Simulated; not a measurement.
# Single-point calculation, with input and output: Ta2O5

Ta2O5 (14 atoms in the cell), computed with DFT, PBEsol, plane waves, PAW, no spin polarisation.

The structure derives from an entry of the Crystallography Open Database.

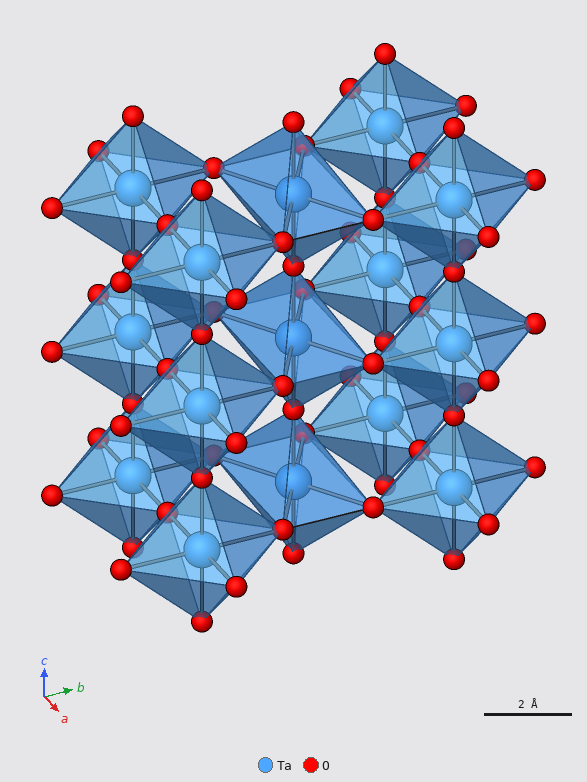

Fig. 1: The structure as given in the input (polyhedral view of the cell of the calculation, seen at an oblique angle; polyhedra are completed across the faces of the cell). An atom can appear more than once, as a periodic image.

Key numbers

```csv
quantity,value
outcome,converged
space group (tolerance 0.01 Å),Pmmm (47)
electrons treated,112
free energy,−44844.6174 eV
Fermi energy,8.900 eV
gap on the k-point mesh,0.32 eV
pressure,0.00 GPa
largest force (length of the vector),0.004 eV/Å
hardware,"4 threads of Intel Xeon (Granite Rapids), 192 GiB of memory available, shared host"
wall time,20 s (CPU time 79 s)
peak memory,1 GiB
```

Remarks

Settings chosen away from the usual ones: scf.eigensolver.kind set to davidson; scf.mixing.preconditioner set to kerker_dos. Spin–orbit coupling is left out, which matters for Ta.

Input
```yaml
crystal:
  lattice:
    - [3.6701017664, 0.0, 0.0]
    - [0.0, 6.4339207281, 0.0]
    - [0.0, 0.0, 7.717568731]
  atoms:
    - { symbol: Ta, position: [0.5, 0.5, 0.5] }
    - { symbol: Ta, position: [0.5, 0.5, 0.0] }
    - { symbol: Ta, position: [0.0, 0.0, 0.5] }
    - { symbol: Ta, position: [0.0, 0.0, 0.0] }
    - { symbol: O, position: [0.999613238, 0.6792490648, 0.5] }
    - { symbol: O, position: [0.000386762, 0.3207509352, 0.5] }
    - { symbol: O, position: [0.000386762, 0.6792490648, 0.0] }
    - { symbol: O, position: [0.999613238, 0.3207509352, 0.0] }
    - { symbol: O, position: [0.5, 0.5, 0.75] }
    - { symbol: O, position: [0.5, 0.5, 0.25] }
    - { symbol: O, position: [0.5, 0.0, 0.5] }
    - { symbol: O, position: [0.5, 0.0, 0.0] }
    - { symbol: O, position: [0.0, 0.0, 0.75] }
    - { symbol: O, position: [0.0, 0.0, 0.25] }
basis:
  ecutwfc: 420
kpoints:
  mp_grid: { grid: [10, 6, 6] }
hamiltonian:
  xc: pbesol
scf:
  occupations: { method: gaussian, width: 0.02 }
  eigensolver: { kind: davidson }
  mixing: { preconditioner: kerker_dos }
output:
  forces: true
  eigenvalues: true
  stress: true
```

Run as:
```bash
dft run input.yaml --threads 4 --pin off --max-ram 12288MiB --backend cpu --events-out ev --progress --plain --runs-dir out
```

Output
```
Engine: dft, x86_64-unknown-linux-gnu
Pseudopotentials: kind: paw
Pseudopotential: Ta, paw, valence charge 13, recommended cutoff 420 eV (normal), Ta.paw
Pseudopotential: O, paw, valence charge 6, recommended cutoff 420 eV (normal), O.paw
Functional definition: PBEsol
  exchange = pbesol_x
  correlation = pbesol_c
Crystal: 14 atoms, lattice volume = 182.236 Å³
Basis set: ecut = 420 eV, 3561 PW (Γ), exchange–correlation on 50×90×108 points (8 copies of the dense FFT grid, shifted against one another)
Bands: 70, of which v1, the nominal top of the filled ones, is band 56 counted from 1 (55 counted from 0)
Symmetry: 8 space group operations
Space group: Pccm (ITA 49), of the structure as read, at distance tolerance 5.7e-5 Å
k-points: 96 of 360
Non-local potential: Ta, projectors of the file, l = 0: 3, l = 1: 2, l = 2: 2, l = 3: 1
Non-local potential: O, projectors of the file, l = 0: 2, l = 1: 2, l = 2: 1
PAW form: soft (Blöchl's): semilocal exchange-correlation on the pseudo side does not see the compensation charge
PAW frozen core: Ta, regenerated for the run's functional, and the local potential with it (the file was generated under x = pbe(κ = 0.804, μ = 0.2195149727645171), c = pbe(β = 0.06672455060314922))
PAW frozen core: O, regenerated for the run's functional, and the local potential with it (the file was generated under x = pbe(κ = 0.804, μ = 0.2195149727645171), c = pbe(β = 0.06672455060314922))
PAW one-centre angular grid: Ta, 590 points (default); XC on 64 Gauss nodes
PAW one-centre angular grid: O, 110 points (default); XC on 64 Gauss nodes
Initial density: superposition of atomic densities (neutral atoms: chi_scale 0, normalization atom), corrected by the library's trained network
Initial wavefunctions: pseudopotential atomic-orbital guess
Functional: x = pbesol(κ = 0.804, μ = 0.12345679012345678), c = pbesol(β = 0.046)
SCF iter   1: F=—  HF=-44844.691472 eV  |F-HF|=—  |Δ(HF+E_count)|=         —  Δρ=1.51e-2  dr2=3.16e-1  ethr=1.77e-3  ⟨swp⟩=6.1  Hψ=29098  notcnv=0
SCF iter   2: F=—  HF=-44844.661600 eV  |F-HF|=—  |Δ(HF+E_count)|=   2.99e-2  Δρ=1.04e-2  dr2=1.96e-1  ethr=2.82e-4  ⟨swp⟩=4.8  Hψ=19849  notcnv=0  defer=12
iter 3 solved again at ethr=8.66e-6 eV; its pass at ethr=1.75e-4 eV (dr2=9.70e-3 eV) is discarded
SCF iter   3: F=—  HF=-44844.617902 eV  |F-HF|=—  |Δ(HF+E_count)|=   4.37e-2  Δρ=2.87e-3  dr2=9.54e-3  ethr=8.66e-6  ⟨swp⟩=4.0  Hψ=29912  notcnv=0  defer=16
automatic band count: iteration 3 solves 65 bands in place of 70: the levels show a gap, and the empty bands left out lie too high to hold charge; the band table lists the bands solved (type scf.n_extra_bands for more)
SCF iter   4: F=—  HF=-44844.617574 eV  |F-HF|=—  |Δ(HF+E_count)|=   3.28e-4  Δρ=1.23e-3  dr2=2.38e-3  ethr=8.52e-6  ⟨swp⟩=4.9  Hψ=15496  notcnv=0  defer=8
automatic band count: iteration 4 solves 63 bands in place of 65: the levels show a gap, and the empty bands left out lie too high to hold charge; the band table lists the bands solved (type scf.n_extra_bands for more)
SCF iter   5: F=—  HF=-44844.617297 eV  |F-HF|=—  |Δ(HF+E_count)|=   2.77e-4  Δρ=4.07e-4  dr2=1.65e-4  ethr=2.12e-6  ⟨swp⟩=4.3  Hψ=14333  notcnv=0  defer=6
SCF iter   6: F=—  HF=-44844.617355 eV  |F-HF|=—  |Δ(HF+E_count)|=   5.83e-5  Δρ=2.10e-4  dr2=6.61e-5  ethr=1.48e-7  ⟨swp⟩=4.9  Hψ=16073  notcnv=0  defer=3
SCF iter   7: F=—  HF=-44844.617379 eV  |F-HF|=—  |Δ(HF+E_count)|=   2.37e-5  Δρ=6.48e-5  dr2=6.62e-6  ethr=5.90e-8  ⟨swp⟩=4.4  Hψ=14222  notcnv=0
SCF iter   8: F=—  HF=-44844.617378 eV  |F-HF|=—  |Δ(HF+E_count)|=   6.14e-7  Δρ=2.86e-5  dr2=7.44e-7  ethr=5.91e-9  ⟨swp⟩=4.0  Hψ=14213  notcnv=0
SCF iter   9: F=—  HF=-44844.617379 eV  |F-HF|=—  |Δ(HF+E_count)|=   4.16e-7  Δρ=2.24e-5  dr2=1.06e-6  ethr=6.64e-10  ⟨swp⟩=5.0  Hψ=17915  notcnv=0
SCF iter  10: F=-44844.617378 eV  HF=-44844.617379 eV  |F-HF|=1.31e-8  |Δ(HF+E_count)|=   2.56e-7  Δρ=6.04e-6  dr2=3.47e-8  ethr=6.64e-10  ⟨swp⟩=4.8  Hψ=14486  notcnv=0
SCF 1 converged in 10 iterations: F = -44844.617378 eV  dr2 = 3.47e-8
  Residual-converged pass: ⟨swp⟩=4.0  Hψ=16403  notcnv=0  max |occ|·‖R‖ = 6.6e-6 eV (tolerance 6.7e-6 eV)  dr2=3.37e-8  dr2_onsite=1.89e-9  max |Δocc| = 9.0e-35
  greatest PAW one-centre occupation: 1.000 electrons in one spin orbital (limit 2), on the Ta atom at site 3 (counted from 0), in its partial waves of l = 0
```

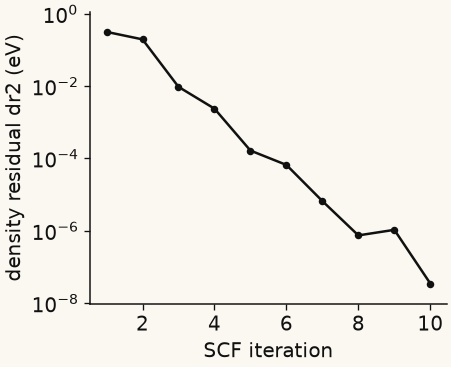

Fig. 2: Convergence of the self-consistent field: density residual dr2 against the SCF iteration. The residual falls almost steadily, with no more than small rises.

```
SCF converged after 10 iterations
Free energy (F): -44844.617378 eV
Harris-Foulkes:  -44844.617379 eV  (|F-HF|=1.31e-8)
Internal energy: -44844.617378 eV  (E = F + TS)
E sigma→0 (E₀):  -44844.617378 eV
Fermi energy:    8.899904 eV
--- Per-component energies (eV) ---
  E_band       = -995.246091
  E_kinetic    = 3193.065551
  E_local      = -7568.607486  (includes V_loc(G=0)·N_el)
  E_nonlocal   = 549.848846
  E_hartree    = 2692.822986
  E_xc         = -1586.761263
  E_vxc        = -1737.012483  (∫ρ·V_xc dr)
  E_paw        = -34614.343208  (= ΣΔE_a)
  E_vpaw       = -818.216111  (= ΣTr[D̂ρ^β])
  E_aug_tail   = 0.025526  (compensation charges beyond the density's cutoff)
  E_ewald      = -7511.875796
  E_core_change = 1.207465  (= ΣΔE_core)
  E_smearing   = -0.000000  (= −TS)
  E_closure    = 0.000000  (closes the sum)
  Σ components = -44844.617378   (vs F -44844.617378, Δ=0.00e0)
--- Forces (eV/Å), atoms counted from 1 ---
  atom   1  Ta     0.00000000     0.00000000    -0.00000000
  atom   2  Ta     0.00000000     0.00000000    -0.00000000
  atom   3  Ta     0.00000000     0.00000000     0.00000000
  atom   4  Ta     0.00000000     0.00000000    -0.00000000
  atom   5  O      0.00430260     0.00041032     0.00000000
  atom   6  O     -0.00430260    -0.00041032    -0.00000000
  atom   7  O     -0.00430260     0.00041032     0.00000000
  atom   8  O      0.00430260    -0.00041032    -0.00000000
  atom   9  O     -0.00000000     0.00000000     0.00000000
  atom  10  O      0.00000000     0.00000000    -0.00000000
  atom  11  O      0.00000000     0.00000000     0.00000000
  atom  12  O      0.00000000     0.00000000    -0.00000000
  atom  13  O     -0.00000000     0.00000000    -0.00000000
  atom  14  O      0.00000000     0.00000000     0.00000000
  max |Σ_I F_I| component: 6.94e-18 eV/Å
--- Stress (GPa, compression-positive) ---
       -0.026792       0.000000       0.000000
        0.000000      -0.031201      -0.000000
        0.000000      -0.000000       0.044825
  P = ⅓ Tr σ = -0.0044 GPa (-0.044 kbar)
--- Band table (eV; the first three rows and the last of 96) ---
  k-point 0: bands = ["-61.2273", "-61.2268", "-58.7515", "-58.7509", "-27.7989", "-27.7937", "-27.6772", "-27.5606", "-27.4292", "-27.4242", "-25.6504", "-25.6451", "-25.4793", "-25.4735", "-25.4015", "-25.2724", "-10.4271", "-10.1583", "-10.0201", "-9.7701", "-9.6941", "-8.5795", "-8.3640", "-8.3445", "-8.3147", "-6.8487", "1.1325", "1.8001", "1.8418", "2.8473", "2.8881", "2.9184", "3.1304", "4.5205", "4.8719", "4.9203", "5.0397", "5.2243", "5.3360", "5.3919", "5.4031", "5.5438", "5.7831", "5.9929", "6.0529", "6.2466", "6.3523", "6.6702", "6.8524", "7.0765", "7.1193", "7.3186", "7.7207", "7.8628", "7.8880", "8.0289", "9.1685", "9.4210", "9.6019", "9.9933", "10.8248", "10.8918", "11.0557"]
  k-point 1: bands = ["-61.2273", "-61.2268", "-58.7514", "-58.7509", "-27.7985", "-27.7941", "-27.6696", "-27.5685", "-27.4289", "-27.4246", "-25.6500", "-25.6454", "-25.4789", "-25.4738", "-25.3930", "-25.2813", "-10.3841", "-10.1651", "-9.9866", "-9.7741", "-9.6763", "-8.7001", "-8.3426", "-8.3168", "-8.2810", "-6.9747", "1.3956", "1.8031", "1.8399", "2.8500", "2.8854", "3.1732", "3.2063", "4.5667", "4.6999", "4.8244", "4.8658", "5.2450", "5.3446", "5.3957", "5.4395", "5.4536", "5.8253", "6.0163", "6.1187", "6.2028", "6.2724", "6.5560", "6.8166", "7.0967", "7.1311", "7.3185", "7.5486", "7.6526", "7.8406", "7.8635", "9.1963", "9.4079", "9.8602", "10.2048", "10.8292", "10.8872", "11.3269"]
  k-point 2: bands = ["-61.2272", "-61.2269", "-58.7513", "-58.7510", "-27.7976", "-27.7950", "-27.6485", "-27.5902", "-27.4280", "-27.4255", "-25.6491", "-25.6464", "-25.4778", "-25.4749", "-25.3697", "-25.3052", "-10.2963", "-10.1865", "-9.8952", "-9.7878", "-9.5903", "-9.0023", "-8.3372", "-8.3222", "-8.0431", "-7.2955", "1.8114", "1.8328", "2.1134", "2.8574", "2.8780", "3.4294", "3.8558", "4.1233", "4.2372", "4.6785", "4.8425", "5.3309", "5.3443", "5.3448", "5.4076", "5.5889", "5.6208", "5.8667", "6.0656", "6.2990", "6.3060", "6.3496", "6.7189", "6.8603", "7.1753", "7.2041", "7.3158", "7.5388", "7.5835", "7.7686", "9.2545", "9.3711", "10.4835", "10.7145", "10.8413", "10.8748", "11.9544"]
  k-point 95: bands = ["-61.2252", "-61.2252", "-58.7498", "-58.7498", "-27.7773", "-27.7773", "-27.6139", "-27.6139", "-27.5431", "-27.5431", "-25.8973", "-25.8973", "-25.4634", "-25.4634", "-25.3251", "-25.3251", "-9.3869", "-9.3869", "-9.1773", "-9.1773", "-8.9255", "-8.9255", "-7.6506", "-7.6506", "-7.6056", "-7.6056", "1.4782", "1.4782", "1.9022", "1.9022", "3.2066", "3.2066", "3.2795", "3.2795", "3.5865", "3.5865", "4.4483", "4.4483", "4.5219", "4.5219", "4.5254", "4.5254", "4.9981", "4.9981", "5.1077", "5.1077", "5.4125", "5.4125", "6.0420", "6.0420", "6.5880", "6.5880", "7.3458", "7.3458", "8.1224", "8.1224", "9.6102", "9.6102", "10.8212", "10.8212", "11.7647", "11.7647", "11.9819"]
```

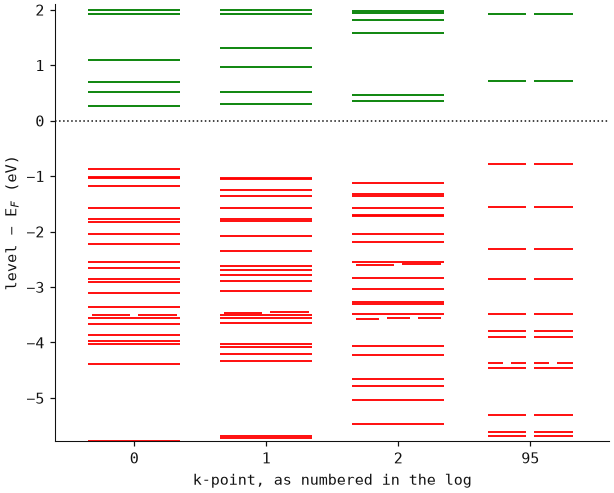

Fig. 3: Kohn–Sham levels near the Fermi level (dotted) at the few k-points that the log prints; levels within 0.02 eV of each other stand side by side. Among these points the highest filled and lowest empty levels are 1.05 eV apart; the gap on the full mesh, 0.32 eV, has an edge at a point that isn't printed.
